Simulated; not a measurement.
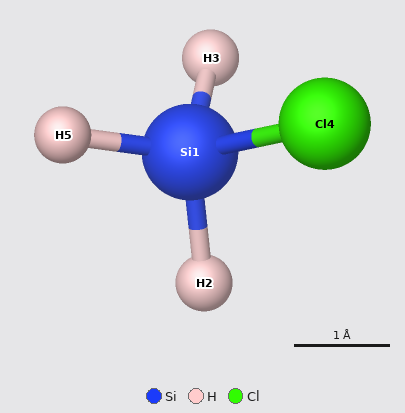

*The structure as given in the input (ball-and-stick view, seen at a tilt; atoms are numbered from 1 in the order of the input).*

# Single-point calculation of SiH$_{3}$Cl

SiH$_{3}$Cl, computed with RKS SPW92 (LDA)/def2-TZVPP.

The geometry comes from this level: PBE0-D4/def2-TZVP.

### Input
```yaml
crystal:
  periodic: [false, false, false]
  atoms:
    - {symbol: Si, position_ang: [0.037786, 0.852280, -0.405016]}
    - {symbol: H, position_ang: [0.333558, -0.036673, -1.551614]}
    - {symbol: H, position_ang: [-1.393224, 0.760180, -0.036051]}
    - {symbol: Cl, position_ang: [0.445958, 2.787509, -0.957468]}
    - {symbol: H, position_ang: [0.892690, 0.503235, 0.752554]}
basis:
  gaussian: {orbitals: def2-TZVPP}
hamiltonian: {xc: lda}
```

Run as:
```bash
dft run in.yaml --threads 2 --pin off --events-out ev --progress --plain --max-ram 4352MiB
```

### What the program printed
```
Functional definition: SPW92
  name "SPW92"
  cite "Dirac, Proc. Camb. Phil. Soc. 26, 376 (1930) doi:10.1017/S0305004100016108"
  cite "Slater, Phys. Rev. 81, 385 (1951) doi:10.1103/PhysRev.81.385"
  cite "Perdew & Wang, Phys. Rev. B 45, 13244 (1992) doi:10.1103/PhysRevB.45.13244"
  exchange = slater_x
  correlation = pw_c
759 factors; their error is unknown
mean field evaluation 1: about -20376.8494 eV, gradient 1.7e1 eV
mean field evaluation 2: about -20377.1911 eV, gradient 1.6e1 eV
mean field evaluation 4: about -20377.8460 eV, gradient 1.3e0 eV
mean field evaluation 8: about -20377.8234 eV, gradient 9.1e-3 eV
mean field -20377.82342791 eV, -748.8711983909 hartree, gradient 3.4e-5 eV, S^2 0.000000; 0 other end points of the search recorded, 0 dependent functions left out
reference -20377.82346012 eV, -748.8711995746 hartree; 17, 17 occupied and 109, 109 virtual orbitals, 759 factors
Total energy: -20377.82346012 eV, -748.8711995746 hartree
```

### Results in brief

| quantity | value |
| --- | --- |
| outcome | converged |
| total energy | −20377.8235 eV |
| SCF solution under orbital rotations | stable |
| hardware | 2 threads of Arm Neoverse V1, 23 GiB of memory available, shared host |
| peak memory | 0.43 GiB |

Run time: the run behind this (5 atoms in its input) took 0.5 s on 2 threads of Arm Neoverse V1. The machine was shared, so the time is rough. The program was a development build.
